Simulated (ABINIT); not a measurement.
## BeTe: shift of the fundamental gap against temperature, fitted and tested on a withheld row

System: BeTe, 2 Be and 2 Te in the cell, space group P6_3mc. Cell as run: a = 3.915, b = 3.915, c = 6.463 Å, angles 90.0, 90.0, 120.0°, 4 atoms. From the study “BeTe: electron–phonon self-energy of the band edges in ABINIT”.

Method: DFT LDA, scalar-relativistic, plane waves, PseudoDojo norm-conserving pseudopotentials (ABINIT 10.8.3). Settings shared by all rows: cutoff 44 Ha, 18×18×12 k-mesh, fixed occupations, 3×3×2 q-mesh, fine mesh 18×18×12, 30 bands, sternheimer 1, zcut 0.01 eV, froehlich correction on. The Fröhlich pole makes the plain sum converge as a + b/N at large N. The last two meshes, N = 12 and 18, extrapolate to a = -88 meV, against -90 meV with the analytic term on the densest mesh; coarser meshes do not yet follow the law. Without the analytic Fröhlich term at the zone centre the densest mesh gives -84 meV against -90 meV with it. The difference is the size of the analytic term on this mesh. Spin–orbit coupling is left out, which can shift and split bands of the heavier elements.

Non-adiabatic Allen-Heine-Cardona theory, fixed cell.

Results; the value marked ? is withheld:

| temperature (K) | shift of the fundamental gap (meV) |
| --- | --- |
| 0 | -90 |
| 100 | -107 |
| 200 | -139 |
| 300 | -180 |
| 400 | -225 |
| 500 | -272 |
| 600 | -320 |
| 700 | -369 |
| 800 | ? |

Fit the rows given and predict the shift of the fundamental gap at temperature = 800 K.

**Law.** In a one-oscillator model the gap shift follows the Bose–Einstein number n = 1/(exp(Θ/T) − 1). A scan over Θ on the fitted rows gives the least misfit at Θ = 270 K, and the rest is a straight line in n. In symbols, ΔE = c0 + c1 n, with shift of the fundamental gap in meV.

**Fit.** Least squares on 8 rows: the means are 0.928167 for n and -212.75 for the value; the sums about the means are Sxx = 4.34213 and Sxy = -560.29. So c1 = Sxy/Sxx = -129.04 and c0 = -212.75 − c1 × 0.928167 = -92.983.

| temperature (K) | n | computed | fit | computed − fit |
| --- | --- | --- | --- | --- |
| 0 | 0 | -90 | -93.0 | 3.0 |
| 100 | 0.072048 | -107 | -102.3 | -4.7 |
| 200 | 0.34997 | -139 | -138.1 | -0.9 |
| 300 | 0.68512 | -180 | -181.4 | 1.4 |
| 400 | 1.0373 | -225 | -226.8 | 1.8 |
| 500 | 1.3966 | -272 | -273.2 | 1.2 |
| 600 | 1.7596 | -320 | -320.0 | 0.0 |
| 700 | 2.1247 | -369 | -367.2 | -1.8 |

An adiabatic single oscillator would have c0 = c1/2 = -64.5 meV; the fit has c0 = -93 meV. The two need not agree: several modes take part, and in a polar crystal a non-adiabatic part adds to the shift at all temperatures.

**Prediction.** At temperature = 800 K, n = 2.491, so the law predicts -414.4 meV. The computed value is -419 meV, 4.6 below the prediction (1.1 % of it). The row lies beyond the fitted rows, so this is an extrapolation. The miss is 2 times the rms residual of the fit, 2.3.

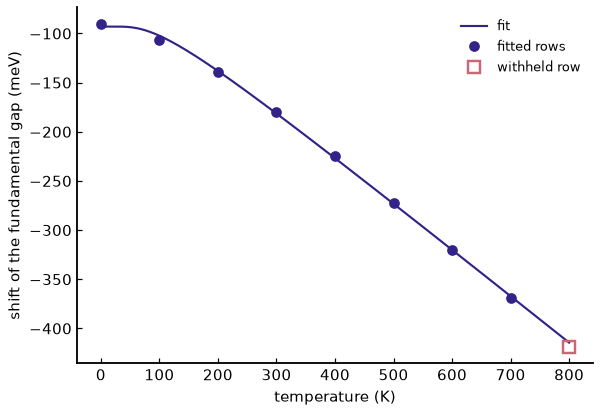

The rows, the fitted law and the withheld row.

Measured cost of this study's runs, whether or not they are used above (ABINIT, LDA, BeTe, 4 atoms, cutoff 44 Ha, q-mesh 3×3×2), all on 8 MPI ranks of Arm Neoverse V2, shared host:

| run | k-mesh | dense mesh | wall time |
| --- | --- | --- | --- |
| phonons and first-order potentials by linear response | 6×6×4 | – | 35 min |
| electron-phonon self-energy | 18×18×12 | 18×18×12 | 3.5 min |

Each time is that of one step. Some steps read the files of earlier runs, which need not all be listed here.

[Hosts, paths, dates, database ids (printed as entryN), source tags and the programs' standing remarks are cut or masked in the printed files.]
